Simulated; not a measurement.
# Si3N4 (P6_3/m): Pb_Si, q = +1, part 2 of 2

Aim: the structure, spin and electronic states of Pb_Si in Si3N4 (P6_3/m) with charge +1. The model is a cell of 126 host atoms with 1 Si taken out and 1 Pb put in.

Plane-wave PAW DFT, PBEsol; relaxation and single points of a defect supercell at fixed charge in a uniform background.

So far: Starting point; Geometry, PBEsol.

## (2) Geometry, PBEsol (continued)

Level of this step: plane-wave PAW DFT, PBEsol; relaxation of all atoms of a defect supercell at fixed charge in a uniform background; PAW set soft_1.

The steps of the relaxation:

| step | energy less that of the first step (eV) | largest force component (eV/Å) |
| --- | --- | --- |
| 1 | 0.0000 | 19.3003 |
| 2 | -8.9474 | 5.9285 |
| 3 | -12.2281 | 0.5105 |
| 4 | -12.3194 | 0.1190 |
| 5 | -12.3239 | 0.0614 |
| 6 | -12.3242 | 0.0133 |

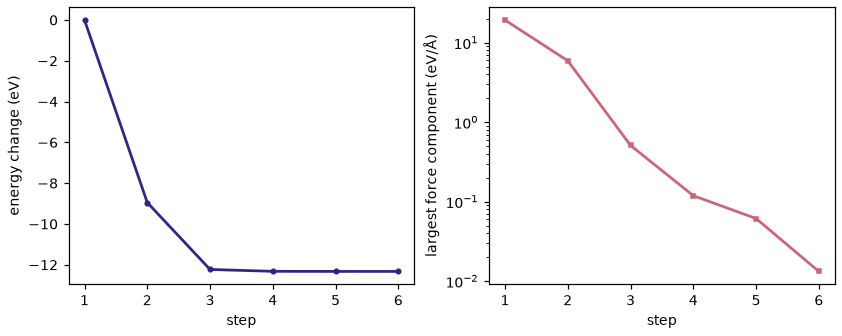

Energy and largest force along the relaxation.

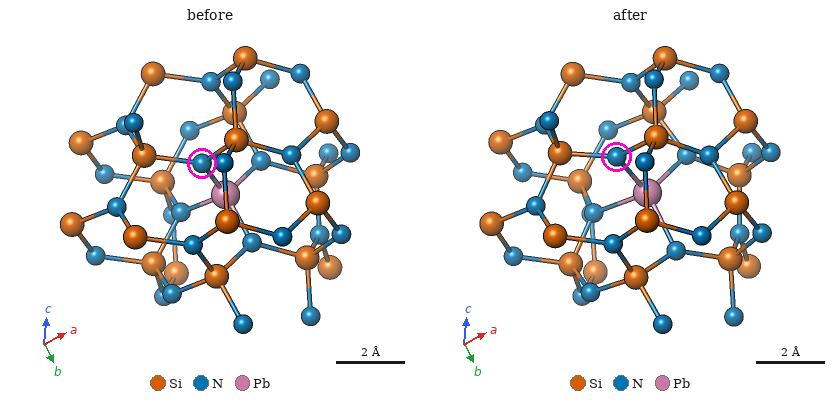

Before and after: the atoms that start within 5 Å of the centre. N62, which moves most, is ringed if it is among them.

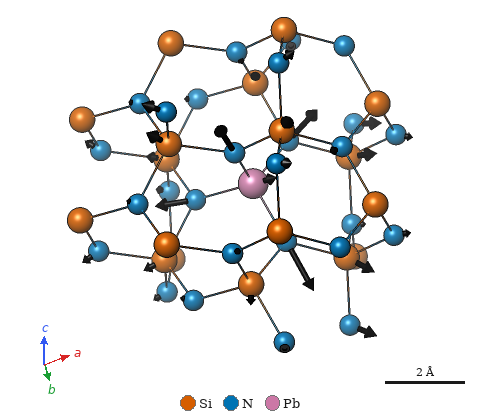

Displacements in the relaxation from the typed sites near the centre, exaggerated, the mean shift taken out; the longest in the cell stands for 0.34 Å.

The atoms that moved most (Å, from the sites as typed, ahead of the random displacement, the mean shift of all atoms taken out):

| atom | dx | dy | dz | length |
| --- | --- | --- | --- | --- |
| N62 | 0.263 | -0.208 | -0.001 | 0.335 |
| N113 | -0.040 | 0.184 | 0.257 | 0.319 |
| N71 | -0.037 | 0.184 | -0.257 | 0.319 |
| N67 | -0.158 | -0.169 | 0.000 | 0.231 |
| N76 | 0.032 | -0.140 | 0.000 | 0.143 |
| Si52 | 0.058 | -0.131 | 0.000 | 0.143 |
| Si47 | -0.001 | 0.135 | -0.047 | 0.143 |
| N119 | 0.005 | 0.139 | 0.031 | 0.142 |

The largest force component ends at 0.0133 eV/Å, within the tolerance of 0.02 eV/Å. The energy fell by 12.32 eV, counted from the randomly displaced start.

Neighbours of Pb44 at the end:

| atom | distance (Å) |
| --- | --- |
| N113 | 2.028 |
| N71 | 2.028 |
| N62 | 2.046 |
| N67 | 2.068 |
| N83 | 2.938 |
| Si86 | 2.968 |
| Si2 | 2.970 |
| Si56 | 3.063 |

## (3) Single point on the relaxed structure

The relaxed structure is kept and the sampling changed to a 2×2×2 shifted mesh. This run also reports how far each state near the gap is spread, and the spin density at the nuclei.

The sampling is now a 2×2×2 shifted mesh.

Contents of qp1_M1.point/input.yaml:

```yaml
crystal:
  checkpoint: "../qp1_M1.relax.run"
  host: checkpoint
total_charge: 1
basis:
  ecutwfc: 420
  xc_grid: 2
hamiltonian:
  xc: pbesol
  pseudopotentials: { kind: paw, paw: { folder: soft_1 }, xc_functional: pbe }
kpoints:
  mp_grid: { grid: [2, 2, 2], shift: [0.5, 0.5, 0.5] }
magnetization:
  spin_polarized: true
  initial_magnetization: 1
  spin_locking: { lock_magnetization: hard }
scf:
  occupations: { method: fermi_dirac, width: 0.01 }
  max_iter: 100
output:
  forces: true
  eigenvalues: true
  charged_corrections:
    epsilon: [4.29, 4.29, 4.37]
    static_epsilon: [8.29, 8.29, 8.25]
    defect_position: [0.352834, 0.473222, 0.583333]
  eigenstates: { localisation: true }
  populations: true
  efg: {}
checkpoint:
  read: "../qp1_M1.relax.run"
  write: "../qp1_M1.point.run"
  compress: false
  write_wavefunctions: false
  write_every: 100000
```

The run is started by

```sh
> dft run input.yaml --threads 4 --pin off --max-ram 15073MiB --backend cpu --events-out ev --progress --plain --runs-dir out
```

Numbers of over 12 decimals in the logs are rounded to 6 here.

The program printed:

```text
[...]
crystal.checkpoint: the structure is that of <dir>, a `relax` run, at its step 6: its result, under pbesol at a charge of 1 e; 126 atoms read, 0 with a starting moment; crystal.structure_sha256 for this input is
Pb: output.efg is read without spin–orbit coupling, which moves field gradients at and beside such atoms by some per cent and up to a factor of two; PAW files take it under magnetization.noncollinear and magnetization.spin_orbit
[...]
Crystal: 126 atoms, lattice volume = 1318.628 Å³
Basis set: ecut = 420 eV, 25805 PW (Γ), exchange–correlation on 180×180×120 points (8 copies of the dense FFT grid, shifted against one another)
Bands: 419, of which v1, the nominal top of the filled ones, is band 293 counted from 1 (292 counted from 0)
Symmetry: 1 space group operations
[...]
k-points: 4 of 8 (time reversal used)
[...]
Stability of the state it starts from, as read at its close in the collinear treatment: not read negative (Ritz values of 1 − χ₀K, real part plus size of imaginary part, from 1.1 to 1.3, by its mixing steps under no symmetry); [...]
Starting moments: Σ|m| = 1 μB on 126 of 126 sites; this step starts from the density that it was given
[...]
iter 1 solved again at ethr=6.08e-6 eV; its pass at ethr=3.10e-3 eV (dr2=3.56e-2 eV) is discarded
[...]
SCF iter   9: F=-72101.167295 eV  HF=-72101.167295 eV  |F-HF|=1.16e-9  |Δ(HF+E_count)|=   3.35e-8  Δρ=6.63e-7 (↑5.06e-7 ↓6.63e-7)  dr2=2.86e-8  dr2_m=2.91e-10  M=1.000 μB ∫|m|=1.091 μB  ethr=1.71e-11  ⟨swp⟩=4.0  Hψ=8307  notcnv=0
SCF 1 converged in 9 iterations: F = -72101.167295 eV  dr2 = 2.86e-8
[...]
SCF converged after 9 iterations
[...]
Magnetization: 1.0000 μB (293.0000 up, 292.0000 down)
Absolute magnetization: 1.0917 μB (∫|ρ↑−ρ↓|, with the PAW one-centre terms)
[...]
Per-site moments (μB) at R_I (Å): [(-0.000171941, 0.712425), (-0.000128333, 0.694635), (-0.000187424, 0.710704), [... 123 left out ...]
Free energy (F): -72101.167295 eV
[...]
Internal energy: -72101.165216 eV  (E = F + TS)
E sigma→0 (E₀):  -72101.166255 eV
Entropy (-TS):   -0.002079 eV (-0.016 meV/atom)
Fermi energy:    8.120331 (↑ 9.724476, ↓ 8.112398) eV
[...]
--- Forces (eV/Å), atoms counted from 1 ---
  atom   1  Si     0.04868634    -0.06317091     0.00401964
  atom   2  Si     0.04159214    -0.07178871     0.02571017
  [... 41 atoms left out ...]
  atom  44  Pb     0.03976985    -0.07256726    -0.02027338
  [... 4 atoms left out ...]
  atom  49  Si    -0.01289457    -0.04518419     0.01947391
  [... 6 atoms left out ...]
  atom  56  Si    -0.08577638    -0.04894047    -0.01323549
  [... 5 atoms left out ...]
  atom  62  N      0.01328595    -0.01283845     0.00580995
  [... 4 atoms left out ...]
  atom  67  N     -0.00623954     0.01903470     0.00438267
  [... 3 atoms left out ...]
  atom  71  N     -0.00379466     0.03862927     0.00077934
  [... 11 atoms left out ...]
  atom  83  N      0.01054941    -0.00035138     0.00372541
  [... 2 atoms left out ...]
  atom  86  Si     0.06673909    -0.08850937    -0.00623083
  [... 26 atoms left out ...]
  atom 113  N     -0.00606516     0.03838080     0.00311302
  [... 13 atoms left out ...]
  max |Σ_I F_I| component: 2.98e-5 eV/Å
--- PAW observables at the nuclei: V_zz in 10²¹ V/m², potentials from the cell's mean, atoms counted from 1 ---
  [... 2 lines on atoms farther from the defect left out ...]
  atom   2  Si V_zz =    +1.250134   η = 0.9964   by run symmetry: allowed
            electrostatic potential = -1360.276237 V   contact ρ = 12820.461103 e/Å³   contact ρ_s (e/Å³): all electrons -0.015965, valence -0.015921
  [... 82 lines on atoms farther from the defect left out ...]
  atom  44  Pb V_zz =   +16.860589   η = 0.0905   by run symmetry: allowed
[...]
atom  49  Si V_zz =    +1.464642   η = 0.3470   by run symmetry: allowed
[...]
atom  56  Si V_zz =    +1.956159   η = 0.2709   by run symmetry: allowed
[...]
atom  62  N  V_zz =    -5.555869   η = 0.5759   by run symmetry: allowed
[...]
atom  67  N  V_zz =    -5.193259   η = 0.3477   by run symmetry: allowed
[...]
atom  71  N  V_zz =    -5.566077   η = 0.6764   by run symmetry: allowed
[...]
atom  83  N  V_zz =    -4.286414   η = 0.0211   by run symmetry: allowed
[...]
atom  86  Si V_zz =    +1.248127   η = 0.9946   by run symmetry: allowed
[...]
atom 113  N  V_zz =    -5.560585   η = 0.6766   by run symmetry: allowed
[...]
F Makov-Payne    = n/a  (the rows are of the electrons' constant alone; dft place-levels tells what screens the charge)
[...]
--- Band table (eV; the first three rows and the last of 8) ---
[...]
[... further k-points left out ...]
--- Löwdin populations: 126 sites ---
  site symbol       q [e]    m [muB]
     0     Si      2.6360    -0.0015
     1     Si      2.6477    -0.0014
  [... 41 atoms left out ...]
    43     Pb     12.6299    -0.0023
  [... 4 atoms left out ...]
    48     Si      2.6373    -0.0020
  [... 6 atoms left out ...]
    55     Si      2.6410    -0.0017
  [... 5 atoms left out ...]
    61      N      5.8829     0.0392
  [... 4 atoms left out ...]
    66      N      5.8980     0.0245
  [... 3 atoms left out ...]
    70      N      5.8801     0.0139
  [... 11 atoms left out ...]
    82      N      5.8891     0.0056
  [... 2 atoms left out ...]
    85     Si      2.6477    -0.0014
  [... 26 atoms left out ...]
   112      N      5.8803     0.0136
  [... 13 atoms left out ...]
  spilling = 0.013871 (of n_electrons = 585.000000)
```

It took 5.5 min on 4 threads of Intel Xeon Platinum 8559C (Emerald Rapids), shared host; peak memory 10 GiB; 19 min of CPU time.

In the SCF lines HF is the Harris–Foulkes energy and dr2 the Hartree energy of the density residual, in eV; the loop may stop once dr2 is under the threshold and the program's other checks hold. Hψ counts applications of the Hamiltonian.

Under PBEsol at a 2×2×2 shifted mesh the largest force component on this structure is 0.11 eV/Å, so it isn't at rest in these settings.

From eigenstates.tsv, first k-point; energies on the run's zero. The participation number counts the atoms that a state is spread over, of 126; bands count from 0.

| spin | band | energy (eV) | occupation | participation | largest share on | share |
| --- | --- | --- | --- | --- | --- | --- |
| down | 287 | 7.800 | 1.00 | 44.6 | N62 | 0.07 |
| down | 288 | 7.814 | 1.00 | 60.9 | N64 | 0.04 |
| down | 289 | 7.945 | 1.00 | 30.4 | N61 | 0.07 |
| down | 290 | 7.966 | 1.00 | 34.1 | N21 | 0.07 |
| down | 291 | 8.027 | 1.00 | 59.4 | N62 | 0.06 |
| down | 292 | 8.084 | 0.95 | 43.7 | N22 | 0.07 |
| down | 293 | 11.339 | 0.00 | 7.1 | Pb44 | 0.28 |
| down | 294 | 12.852 | 0.00 | 98.5 | Si59 | 0.02 |
| down | 295 | 12.883 | 0.00 | 90.7 | Si2 | 0.04 |
| down | 296 | 12.926 | 0.00 | 110.7 | Si7 | 0.02 |
| down | 297 | 13.109 | 0.00 | 78.1 | Si56 | 0.04 |
| up | 287 | 7.760 | 1.00 | 46.9 | N62 | 0.07 |
| up | 288 | 7.778 | 1.00 | 61.4 | N64 | 0.04 |
| up | 289 | 7.903 | 1.00 | 29.6 | N62 | 0.08 |
| up | 290 | 7.922 | 1.00 | 34.5 | N21 | 0.07 |
| up | 291 | 7.987 | 1.00 | 66.2 | N62 | 0.05 |
| up | 292 | 8.038 | 1.00 | 50.1 | N22 | 0.05 |
| up | 293 | 11.326 | 0.00 | 7.1 | Pb44 | 0.28 |
| up | 294 | 12.848 | 0.00 | 98.4 | Si59 | 0.02 |
| up | 295 | 12.880 | 0.00 | 90.5 | Si2 | 0.04 |
| up | 296 | 12.923 | 0.00 | 110.7 | Si7 | 0.02 |
| up | 297 | 13.106 | 0.00 | 78.0 | Si56 | 0.04 |

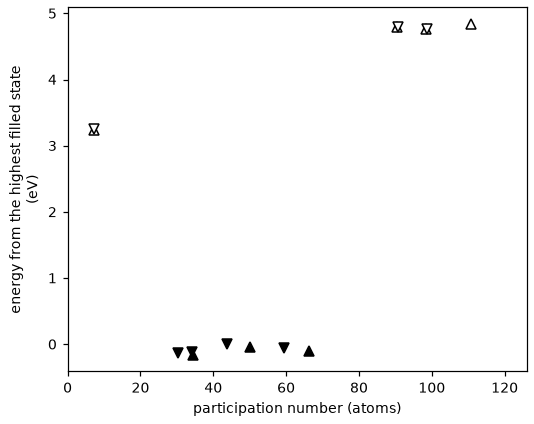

States next to the filling edge at the first k-point: energy against spread. Filled marks are occupied, open marks empty; triangles up and down are the spins.

Valence electrons by atom (Löwdin), nearest atoms first, with the excess over far atoms of the same element, which can also hold differences between inequivalent host sites (the log counts sites from 0):

| atom | distance from the centre (Å) | electrons | excess |
| --- | --- | --- | --- |
| Pb44 | 0.10 | 12.630 | - |
| N67 | 1.97 | 5.898 | 0.001 |
| N71 | 2.05 | 5.880 | -0.017 |
| N113 | 2.06 | 5.880 | -0.017 |
| N62 | 2.07 | 5.883 | -0.014 |
| Si2 | 2.96 | 2.648 | 0.012 |
| Si86 | 2.97 | 2.648 | 0.012 |
| N83 | 3.03 | 5.889 | -0.008 |

The atoms' spheres hold 0.72 of the 1 μB, none over 0.03 μB.

Contact couplings A = (2/3) μ0 ge μB gN μN ρs / (2S h), for each element's most abundant magnetic isotope:

| atom | isotope | distance from the centre (Å) | contact spin density (e/Å³) | A (MHz) |
| --- | --- | --- | --- | --- |
| Pb44 | 207Pb | 0.10 | -0.445 | -62.5 |
| Si7 | 29Si | 5.13 | -0.0222 | 2.9 |
| Si18 | 29Si | 6.22 | -0.0216 | 2.8 |
| Si91 | 29Si | 3.15 | -0.0203 | 2.7 |
| Si49 | 29Si | 3.15 | -0.0202 | 2.7 |
| Si6 | 29Si | 7.13 | -0.0199 | 2.6 |
| Si52 | 29Si | 3.15 | -0.0195 | 2.6 |
| Si102 | 29Si | 4.69 | -0.0186 | 2.5 |
| Si60 | 29Si | 4.69 | -0.0185 | 2.4 |
| Si55 | 29Si | 4.66 | -0.0180 | 2.4 |

From the caveats of place-levels on the PBEsol run of this state at a 2×2×2 shifted mesh, each cut to its opening words:

- charge +1 (1 μB): it parts from the run at its places by a charge that spreads by about 4.2 Å along one vector (1.5 Å or more is wide), by its potential at epsilon [4.29, 4.29, [...]
- charge +1 (1 μB): a band-filling correction moves a carrier to the host's band edge, which changes its energy by -0.292 eV
- charge +1 (1 μB): its displacements don't fall off away from the defect: farther atoms stand 0.026 Å off the host's places
- charge +1 (1 μB): its moments are held at its close (magnetization.spin_locking), by a field of 0.008 eV a Bohr magneton, and its energy and levels are of the state that this [...]

## (4) Summary of results

```
charge                                                                 : +1
total moment                                                           : 1.00 μB, locked in the input
energy gained in the first finished relaxation of this state as set up : 12.32 eV, from the randomly displaced start
largest displacement from the ideal sites                              : 0.34 Å
neighbours of Pb44                                                     : N 2.03, N 2.03, N 2.05, N 2.07, N 2.94, Si 2.97, Si 2.97 Å
move of Pb44 off its site                                              : 0.10 Å
states at the filling edge                                             : highest filled above lowest empty
```

In words: At charge +1 the cell relaxes by 12.32 eV from its start (a figure that depends in part on that start) in its first finished relaxation; after the last one (PBEsol) atoms stand up to 0.34 Å from the ideal sites. place-levels (PBEsol) holds charge +1 at 1 μB (lowest) and 3 μB (2.93 eV over the lowest), and puts (+1/0) at 0.00 eV (with band filling) above the valence top, with a gap of 4.19 eV. The energy fell by 12.324 eV from the randomly displaced start; against the sites as typed, N62 ends farthest off, by 0.34 Å, once the mean shift is taken out. Against a neutral run at the same places, place-levels reads the difference in charge as wide (4.22 Å where it is widest against the cell, wide from 1.51 Å); the carrier so read can be that of either run. Under PBEsol at a 2×2×2 shifted mesh, the highest filled level lies above the lowest empty one, over k-points or spin channels, under a smearing of 0.01 eV. Under PBEsol at a 2×2×2 shifted mesh, the place-levels run that reads this state adds a band-filling term of -0.29 eV, which it does where it finds carriers beyond a band edge of the host. Under PBEsol the spin or a carrier reads as spread out; as far as it is, those hyperfine couplings shrink as the cell grows and aren't those of a centre alone. What this leaves open: the images are only 8.7 Å apart; PBEsol makes the gap too small and tends to spread out bound carriers; spin–orbit coupling, which can matter with heavy atoms, is left out; force components of up to 0.11 eV/Å remain in a run at the final settings.

[Logs are printed without paths, hosts, clocks, repeated set-up lines and the standing remarks that a program may print on its own settings, such as how far it seeks lower states.]

[Hosts, paths, dates, database ids (printed as entryN), source tags and the programs' standing remarks are cut or masked in the printed files.]

[A defect's name tells the site on which it was built; relaxed atoms can leave that site.]

[For some hosts the program warned that the k-mesh of the response run may be too coarse for force constants and the static dielectric constant; such warnings are not shown here.]
